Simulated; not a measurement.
# AlN (Fm-3m): calculation of the elastic constants in Python

A script is to give a calculation of the elastic constants; the system is AlN (Fm-3m).

A COD entry behind a cell of this session may itself be a prediction, so a difference from it is no test against experiment.

Computed with an electronic-structure code, driven from Python. Level of theory: DFT PBEsol, plane waves, PAW.

**1. Starting point**

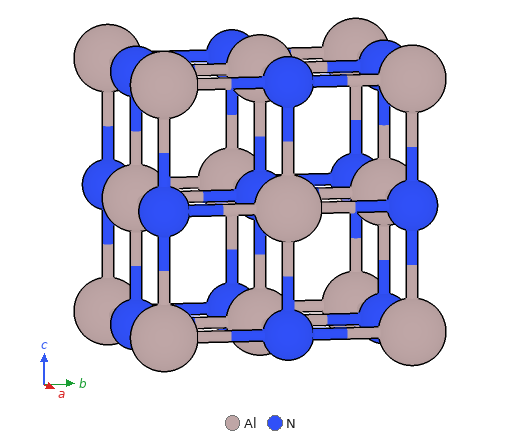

The structure that the script starts from, seen slightly off an axis (aluminium light grey, nitrogen blue). The cell is the conventional one. Atoms on cell faces are repeated.

No structure file is read: the coordinates are typed or built in the script.

**2. The code**

elastic.py reads:

```python
'''Stiffness tensor and moduli of AlN.'''

from dataclasses import replace
import warnings

import dft
import numpy as np


def main() -> None:
    warnings.simplefilter('ignore', dft.DeckWarning)

    cell = (
        dft.Lattice.fcc(3.938)
        .space_group(225)
        .atom('Al', (0.0, 0.0, 0.0))
        .atom('N', (0.5, 0.0, 0.0))
        .primitive()
    )

    model = (
        cell.calculation()
        .functional(dft.Functional.PBESOL)
        .pseudopotentials('paw')
        .basis(420)
        .occupations('fixed')
        .kpoints(10, 10, 10)
    )
    # first bring the cell to zero stress
    rest = model.relax(cell=True).run(threads=1, pin='off').lattice
    relaxed = dft.Crystal(lattice=dft.Lattice.of(rest.cell_ang))
    for site in rest.sites:
        relaxed = relaxed.atom(site.symbol, site.position_frac)
    model = replace(model, crystal=relaxed)
    print('relaxed volume {:.3f} A^3'.format(abs(np.linalg.det(rest.cell_ang))))
    result = model.elastic('clamped-ion', amplitude=0.005).run(threads=1, pin='off')
    elastic = result.elastic

    print('C_ij (GPa), Voigt order xx yy zz yz xz xy')
    for row in elastic.c_gpa:
        print(' '.join(f'{value:8.1f}' for value in row))
    print('smallest eigenvalue of C:', round(elastic.stability.min_eigenvalue_gpa, 1), 'GPa; tensor positive definite:', elastic.stability.min_eigenvalue_gpa > 0)
    # averaged moduli need a positive definite tensor
    if elastic.stability.min_eigenvalue_gpa > 0:
        m = elastic.moduli
        anisotropy = 5 * m.g_voigt_gpa / m.g_reuss_gpa + m.k_voigt_gpa / m.k_reuss_gpa - 6
        print(f'Voigt K {m.k_voigt_gpa:.1f} G {m.g_voigt_gpa:.1f}; Reuss K {m.k_reuss_gpa:.1f} G {m.g_reuss_gpa:.1f}; universal anisotropy index {anisotropy:.3f}')
        S = np.linalg.inv(elastic.c_gpa)
        print('Young modulus along x, y, z (GPa):', np.round(1 / np.diag(S)[:3], 1))
        print('linear compressibility along x, y, z (1/TPa):', np.round(1000 * S[:3, :3].sum(axis=1), 2))


if __name__ == '__main__':
    main()
```

**3. The run**

The run is started by

```sh
> python elastic.py
```

Output:

```text
relaxed volume 16.547 A^3
C_ij (GPa), Voigt order xx yy zz yz xz xy
   453.6    167.6    167.6     -0.0      0.0      0.0
   167.6    453.6    167.6      0.0      0.0     -0.0
   167.6    167.6    453.6     -0.0     -0.0     -0.0
     0.0      0.0     -0.0    311.7      0.0     -0.0
     0.0     -0.0     -0.0     -0.0    311.7     -0.0
     0.0     -0.0     -0.0     -0.0     -0.0    311.7
smallest eigenvalue of C: 286.0 GPa; tensor positive definite: True
Voigt K 263.0 G 244.2; Reuss K 263.0 G 211.7; universal anisotropy index 0.766
Young modulus along x, y, z (GPa): [363.1 363.1 363.1]
linear compressibility along x, y, z (1/TPa): [1.27 1.27 1.27]
```

Wall time 15 s (1 thread of Arm Neoverse V1, shared host); peak memory 0.37 GiB.

A comment line of the script is reworded here; the code is as run.

**4. The runs side by side**

From the records of these 2 runs:

```csv
run,kind of run,energy from run 1 (meV/atom),final volume (Å³/atom),pressure (GPa),gap on the mesh (eV),SCF cycles in all,CPU time (s)
1,relaxation,0.00,8.27,0.03,4.55,36,3.7
2,elastic constants,0.00,8.27,0.03,4.55,49,10
```

**5. The relaxation of run 1, step by step**

Step by step:

```
step  E - E(step 1) (eV/cell)  largest force component (eV/Å)  pressure (GPa)  volume (Å³)
   1                   0.0000                          0.0000           24.83        15.27
   2                  -0.0596                          0.0000           13.25        15.79
   3                  -0.0854                          0.0000            1.18        16.44
   4                  -0.0854                          0.0000            0.07        16.50
   5                  -0.0854                          0.0000            0.00        16.51
   6                  -0.0929                          0.0000            0.67        16.51
   7                  -0.0929                          0.0000            0.02        16.55
   8                  -0.0930                          0.0000            0.03        16.55
```

Step 1 is the start. Steps 6, 8 each repeat the geometry before them on a plane-wave basis chosen anew, so the energy can jump there without any move.

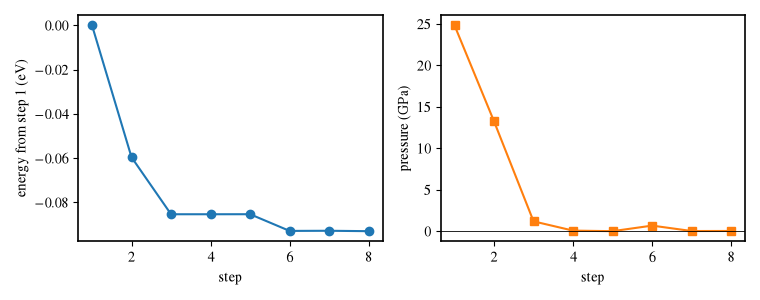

Energy and pressure along the relaxation.

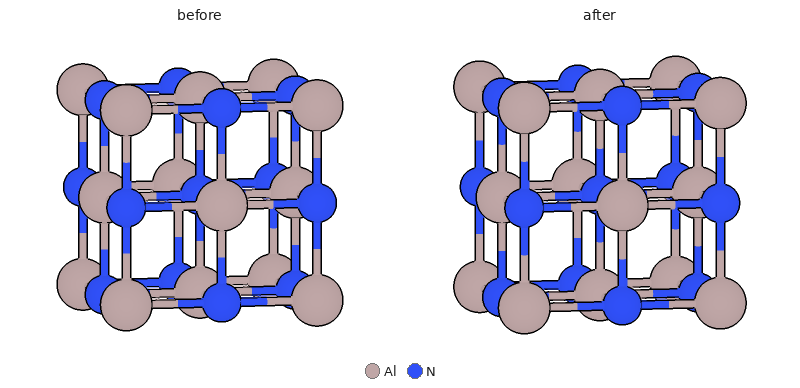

The structure before (left) and after (right) the relaxation, drawn at the same scale. The change is too small to see at this scale.

Lengths and angles in the start's conventional setting:

|  | before | after | change |
| --- | --- | --- | --- |
| a (Å) | 3.938 | 4.045 | +2.7 % |
| b (Å) | 3.938 | 4.045 | +2.7 % |
| c (Å) | 3.938 | 4.045 | +2.7 % |
| volume (Å³/atom) | 7.63 | 8.27 | +8.4 % |
| shortest distance (Å) | 1.969 | 2.023 | +2.7 % |
| space group (0.01 Å) | Fm-3m | Fm-3m | same |

The run keeps the 48 symmetry operations of the start, so it could not have lowered the symmetry.

**6. The elastic tensor**

C in GPa, Voigt order xx yy zz yz xz xy:

```
453.6 167.6 167.6   0.0   0.0   0.0
167.6 453.6 167.6   0.0   0.0   0.0
167.6 167.6 453.6   0.0   0.0   0.0
  0.0   0.0   0.0 311.7   0.0   0.0
  0.0   0.0   0.0   0.0 311.7   0.0
  0.0   0.0   0.0   0.0   0.0 311.7
```

Its eigenvalues (GPa): 286.0, 286.0, 311.7, 311.7, 311.7, 788.9.

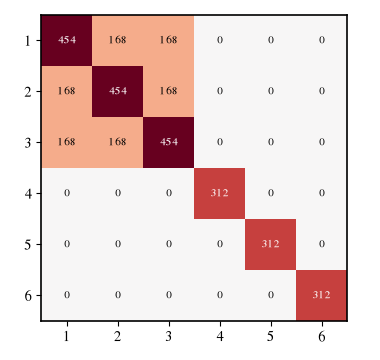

The elastic tensor in GPa as a map.

**7. What came out**

| quantity | value |
| --- | --- |
| runs compared | 2 |
| moves of the relaxation of run 1 | 5 |
| energy gained in run 1 (ahead of the last change of basis) | 46.4 meV/atom |
| last largest force component of run 1 | 0.0000 eV/Å |
| relaxed conventional cell of run 1 | a = 4.045 Å, b = 4.045 Å, c = 4.045 Å, α = 90.00°, β = 90.00°, γ = 90.00° |
| space group at the end of run 1 | Fm-3m |
| bulk modulus (Hill) | 263.0 GPa |
| shear modulus (Hill) | 228.0 GPa |
| least eigenvalue of C | 286.0 GPa |

What this shows: In run 1, the volume grew by 8.4 % over 5 moves, and the space group stayed Fm-3m. All eigenvalues of C are positive, so the cell resists every small strain. The ratio K/G is 1.15, on the brittle side of Pugh's 1.75. With fixed filling the reported Fermi level is the top filled level among the k-points of the SCF. A positive definite tensor excludes instabilities under uniform strain alone; phonons elsewhere in the zone can still be imaginary. The constants belong to the cell that was strained; where it wasn't relaxed first it may be under stress.
